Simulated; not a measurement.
## Run report: Pt, single-point calculation

- system: Pt (2 atoms in the cell)
- method: DFT LDA, scalar-relativistic, plane waves, PAW, no spin polarisation

The structure derives from a Materials Project entry. It belongs to a series of runs on one base structure; here: band edges of the strained film's bulk. Figures and captions count atoms from 1; the log counts them from 0 in places.

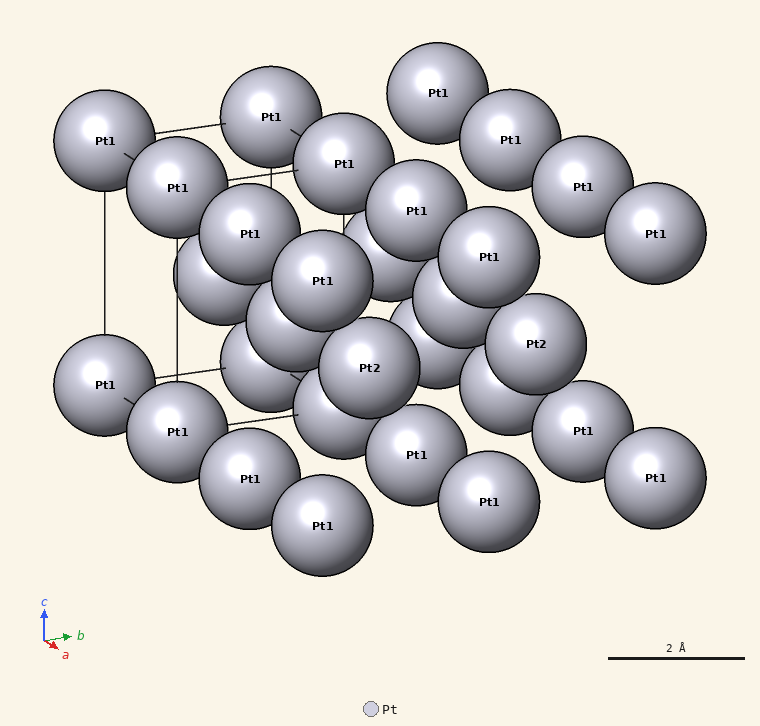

The structure (spheres-only view of the reduced cell, repeated 3 × 2 × 1, seen slightly off an axis; atoms are numbered from 1 in the order of the input).

Summary:

```json
{"quantity": "outcome", "value": "converged"}
{"quantity": "space group (tolerance 0.01 Å)", "value": "I4/mmm (139)"}
{"quantity": "electrons treated", "value": "36"}
{"quantity": "free energy", "value": "−24489.8884 eV"}
{"quantity": "Fermi energy", "value": "24.504 eV"}
{"quantity": "gap on the k-point mesh", "value": "none (metallic)"}
{"quantity": "pressure", "value": "9.81 GPa"}
{"quantity": "largest force (length of the vector)", "value": "under 0.001 eV/Å"}
{"quantity": "hardware", "value": "4 threads of Intel Xeon @ 2.50GHz (Skylake/Cascade Lake), 189 GiB of memory available, shared host"}
{"quantity": "wall time", "value": "11 s (CPU time 22 s)"}
{"quantity": "peak memory", "value": "0.48 GiB"}
```

Notes:

Spin–orbit coupling is left out, which matters for Pt.

Input file:
```yaml
crystal:
  lattice:
    - [3.7454367492, 0.0, 0.0014813666]
    - [0.0, 3.7454370421, 0.0]
    - [-1.8719116278, 0.0, 2.0502709471]
  atoms:
    - { symbol: Pt, position: [0.0, 0.0, 0.0] }
    - { symbol: Pt, position: [0.5, 0.5, 0.0] }
basis:
  ecutwfc: 420
kpoints:
  mp_grid: { grid: [9, 9, 17] }
hamiltonian:
  xc: lda
scf:
  occupations: { method: gaussian, width: 0.1 }
output:
  forces: true
  stress: true
  eigenvalues: true
```

Run as:
```bash
dft run input.yaml --threads 4 --pin off --max-ram 8192MiB --backend cpu --events-out ev --progress --plain --runs-dir out
```

Output:
```
Engine: dft, x86_64-unknown-linux-gnu
Pseudopotentials: kind: paw
Pseudopotential: Pt, paw, valence charge 18, recommended cutoff 420 eV (normal), Pt.paw
Functional definition: SPW92
  exchange = slater_x
  correlation = pw_c
Crystal: 2 atoms, lattice volume = 28.772 Å³
Basis set: ecut = 420 eV, 569 PW (Γ)
Bands: 22, of which v1, the nominal top of the filled ones, is band 18 counted from 1 (17 counted from 0)
Symmetry: 8 space group operations
Space group: C2/m (ITA 12), of the structure as read, at distance tolerance 3.1e-5 Å
k-points: 385 of 1377
Non-local potential: Pt, projectors of the file, l = 0: 3, l = 1: 2, l = 2: 2, l = 3: 1
PAW form: soft (Blöchl's): semilocal exchange-correlation on the pseudo side does not see the compensation charge
PAW frozen core: Pt, regenerated for the run's functional, and the local potential with it (the file was generated under x = pbe(κ = 0.804, μ = 0.2195149727645171), c = pbe(β = 0.06672455060314922))
PAW one-centre angular grid: Pt, 590 points (default); XC on 64 Gauss nodes
Initial density: superposition of atomic densities (neutral atoms: chi_scale 0, normalization atom), corrected by the library's trained network
Initial wavefunctions: pseudopotential atomic-orbital guess
Functional: x = slater, c = lda
SCF iter   1: F=—  HF=-24489.887953 eV  |F-HF|=—  |Δ(HF+E_count)|=         —  Δρ=6.46e-3  dr2=4.11e-3  ethr=1.77e-3  ⟨swp⟩=5.0  Hψ=33880  notcnv=0
preconditioner: auto → Kerker (q_TF=auto, 2.832 Å⁻¹)  [metal: Δε(μ)=0.001 eV  Ē_g=9.847 eV  σ=0.100 eV  W_gap=0.01  n_scr=14 (ndim 8)  ℏωp=31.0 eV  f_vac=0.000  D(μ)=3.58/eV (n_scr^D=44)]
SCF iter   2: F=—  HF=-24489.888595 eV  |F-HF|=—  |Δ(HF+E_count)|=   6.42e-4  Δρ=3.40e-3  dr2=1.02e-3  ethr=1.14e-5  ⟨swp⟩=2.0  Hψ=14456  notcnv=0
SCF iter   3: F=—  HF=-24489.888384 eV  |F-HF|=—  |Δ(HF+E_count)|=   2.11e-4  Δρ=2.41e-4  dr2=4.12e-6  ethr=2.82e-6  ⟨swp⟩=2.1  Hψ=11986  notcnv=0
SCF iter   4: F=—  HF=-24489.888381 eV  |F-HF|=—  |Δ(HF+E_count)|=   3.08e-6  Δρ=3.88e-5  dr2=1.24e-7  ethr=1.14e-8  ⟨swp⟩=2.1  Hψ=14141  notcnv=0
iter 5 did not close the SCF: its close was put off for the readings that it lacked (scf_convergence_deferred on its scf_iter line)
SCF iter   5: F=-24489.888381 eV  HF=-24489.888381 eV  |F-HF|=4.26e-10  |Δ(HF+E_count)|=   3.84e-8  Δρ=7.55e-6  dr2=6.65e-9  ethr=3.44e-10  ⟨swp⟩=1.3  Hψ=9151  notcnv=0
SCF iter   6: F=-24489.888381 eV  HF=-24489.888381 eV  |F-HF|=5.82e-11  |Δ(HF+E_count)|=  8.19e-10  Δρ=1.20e-6  dr2=2.49e-10  ethr=1.85e-11  ⟨swp⟩=2.0  Hψ=24796  notcnv=0
SCF 1 converged in 6 iterations: F = -24489.888381 eV  dr2 = 2.49e-10
  greatest PAW one-centre occupation: 1.000 electrons in one spin orbital (limit 2), on the Pt atom at site 1 (counted from 0), in its partial waves of l = 0
```

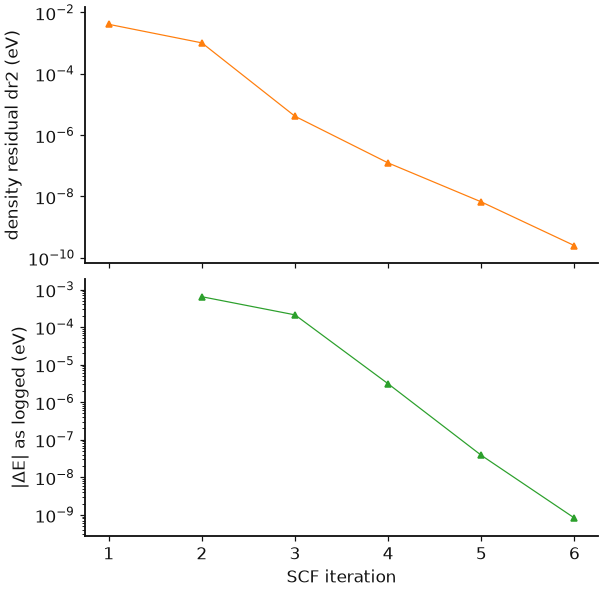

Convergence of the self-consistent field: density residual dr2 and size of the energy change against the SCF iteration. The residual falls at every step.

```
SCF converged after 6 iterations
Free energy (F): -24489.888381 eV
Harris-Foulkes:  -24489.888381 eV  (|F-HF|=5.82e-11)
Internal energy: -24489.870359 eV  (E = F + TS)
E sigma→0 (E₀):  -24489.879370 eV
Entropy (-TS):   -0.018022 eV (-9.011 meV/atom)
Fermi energy:    24.504353 eV
--- Per-component energies (eV) ---
  E_band       = -224.912113
  E_kinetic    = 1281.396226
  E_local      = -2814.591179  (includes V_loc(G=0)·N_el)
  E_nonlocal   = 413.991992
  E_hartree    = 1046.340566
  E_xc         = -522.784602
  E_vxc        = -608.093553  (∫ρ·V_xc dr)
  E_paw        = -18355.709808  (= ΣΔE_a)
  E_vpaw       = -590.296818  (= ΣTr[D̂ρ^β])
  E_aug_tail   = 0.000346  (compensation charges beyond the density's cutoff)
  E_ewald      = -5539.441639
  E_core_change = 0.927739  (= ΣΔE_core)
  E_smearing   = -0.018022  (= −TS)
  E_closure    = 0.000000  (closes the sum)
  Σ components = -24489.888381   (vs F -24489.888381, Δ=0.00e0)
--- Forces (eV/Å), atoms counted from 1 ---
  atom   1  Pt     0.00000000     0.00000000     0.00000000
  atom   2  Pt    -0.00000000     0.00000000    -0.00000000
  max |Σ_I F_I| component: 3.16e-30 eV/Å
--- Stress (GPa, compression-positive) ---
       14.685112      -0.000000       0.050188
       -0.000000      14.802393       0.000000
        0.050188       0.000000      -0.048928
  P = ⅓ Tr σ = 9.8129 GPa (98.129 kbar)
--- Band table (eV; the first three rows and the last of 385) ---
  k-point 0: bands = ["-74.2555", "-74.1909", "-28.6645", "-28.4217", "-28.2998", "-28.1310", "-28.0987", "-28.0979", "13.7072", "16.9322", "17.4409", "19.6632", "20.8708", "20.8708", "22.0067", "23.4646", "24.4296", "24.5430", "25.6436", "26.8371", "34.7539", "35.2101"]
  k-point 1: bands = ["-74.2540", "-74.1909", "-28.6564", "-28.4301", "-28.3000", "-28.1484", "-28.1040", "-28.1032", "13.8802", "17.0501", "17.5677", "19.5664", "20.9702", "20.9702", "21.8702", "23.5028", "23.7036", "24.1692", "25.6438", "27.7559", "34.0688", "35.7408"]
  k-point 2: bands = ["-74.2498", "-74.1909", "-28.6332", "-28.4539", "-28.3006", "-28.1978", "-28.1190", "-28.1182", "14.3829", "17.3758", "17.9452", "19.2989", "21.2639", "21.2640", "21.5074", "22.3556", "23.5033", "23.6134", "25.6443", "29.3313", "33.4670", "35.2482"]
  k-point 384: bands = ["-74.2148", "-74.2116", "-28.6635", "-28.6455", "-28.2613", "-28.2415", "-28.1531", "-28.1351", "16.7893", "16.9979", "19.7892", "19.8727", "21.0165", "21.0779", "22.0878", "22.0921", "23.8986", "24.2730", "25.1630", "26.1960", "31.3231", "32.5074"]
```
